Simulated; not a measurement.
## Electronic structure of Mo$_{6}$Cl (slab) in real space

Input file:

```
crystal:
  lattice:
    - [4.4268425388, 0.0, 0.0]
    - [-2.2134212694, 3.8337580971, 0.0]
    - [0.0, 0.0, 21.5689390222]
  atoms:
    - { symbol: Mo, position: [0.6666666667, 0.3333333333, 0.1854518665] }
    - { symbol: Mo, position: [0.3333333333, 0.6666666667, 0.2273466231] }
    - { symbol: Mo, position: [0.0, 0.0, 0.2692413796] }
    - { symbol: Mo, position: [0.6666666667, 0.3333333333, 0.3091744994] }
    - { symbol: Mo, position: [0.3333333333, 0.6666666667, 0.346566098] }
    - { symbol: Mo, position: [0.0, 0.0, 0.3833725439] }
    - { symbol: Cl, position: [0.4444444444, 0.8888888889, 0.5363703338] }
basis:
  ecutwfc: 420
kpoints:
  mp_grid: { grid: [6, 6, 1] }
hamiltonian:
  xc: pbe
  pseudopotentials: { kind: paw, paw: { folder: soft_1 } }
  dispersion: d3bj
scf:
  occupations: { method: gaussian, width: 0.1 }
output:
  forces: true
  eigenvalues: true
  write_density: true
  write_potential: true
  elf: true
  volumetric_format: npy
efield:
  axis: 3
  dipole_correction: true
  ramp_width: 0.04
```

Command:

```sh
dft run input.yaml --threads 1 --pin off --max-ram 3072MiB --backend cpu --events-out ev --progress --plain --runs-dir out
```

A point of a scan over the structure, not its minimum; not relaxed (largest force 1.7 eV/Å); computed without spin polarisation; PAW files of the earlier set (soft_1).

Theory: DFT PBE+D3(BJ), scalar-relativistic, plane waves, PAW.

In a PAW calculation such maps are meaningful between the atoms, not at the nuclei.

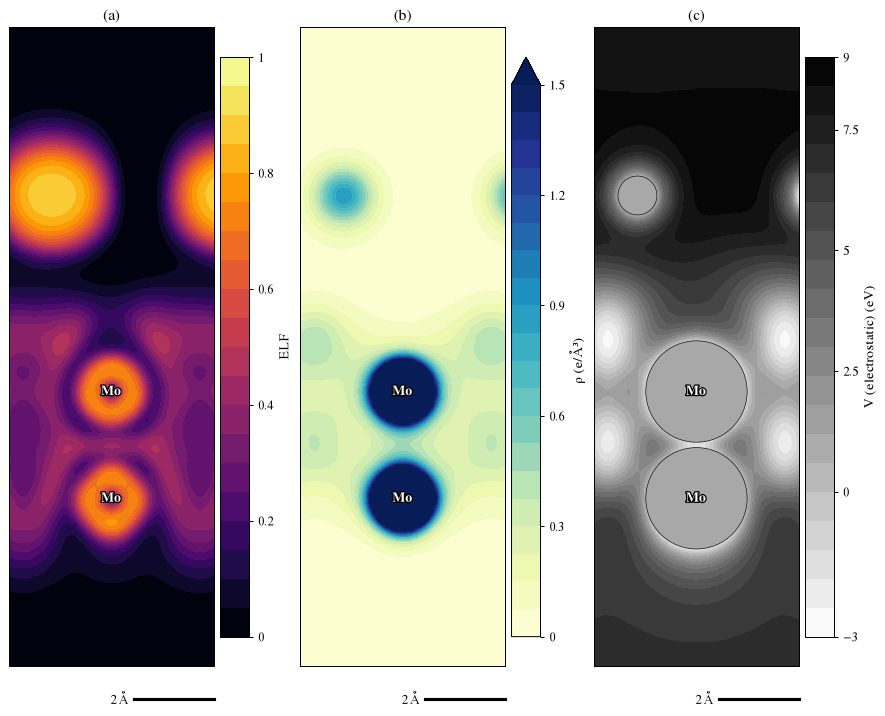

Figure 1. (a) electron localisation function; (b) valence electron density; (c) electrostatic potential energy of an electron on the (11̄0) plane of the calculation cell, a cut from vacuum to vacuum. Grey discs cover the atomic cores in the potential map.

**What do the fields say about this system?**

The section cuts through Mo sites.
Atoms just off the plane (Cl, 0.9 Å away) can leave unmarked features too.
Mo–Mo (2.67 Å): ρ at the midpoint is about 0.46 e/Å³; the ELF is about 0.40 at the midpoint.
The density dies away to nearly zero in the vacuum.
The features right at Mo lie inside the PAW spheres, where the map follows smoothed inner orbitals and isn't to be read closely.

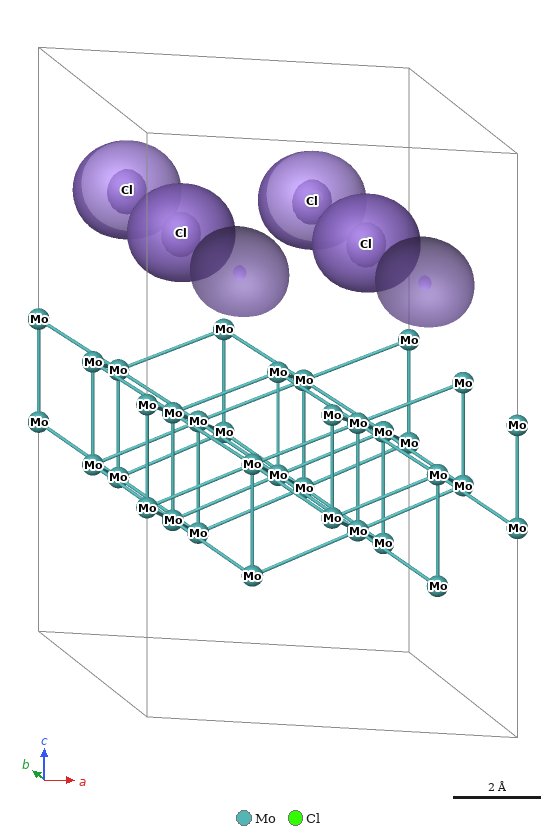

Figure 2. Isosurface of the electron localisation function at 0.75 (purple), seen slightly off an axis. Core shells and regions of very low density are left out. Sticks mark near contacts.

**What do the ELF domains correspond to?**

The ELF exceeds this value in one region wrapped around Cl (its valence shell), counted in one cell of 7 atoms. Counts are for one cell; the picture repeats the cell along the surface.


Mo–Mo (2.46 Å): the ELF is about 0.40 at the midpoint. Mo–Cl (4.00 Å): the ELF is about 0.10 at the midpoint: no localised pair shows between them.

**Does the calculation give a band gap?**

It is gapless in this calculation (a metal or semimetal).

Cost: the PBE+D3(BJ) single point behind this (7 atoms in its input) took 50 s of wall time on one thread of Arm Neoverse V2, with a peak memory of 0.55 GiB. The host was shared, and the program was a development build.
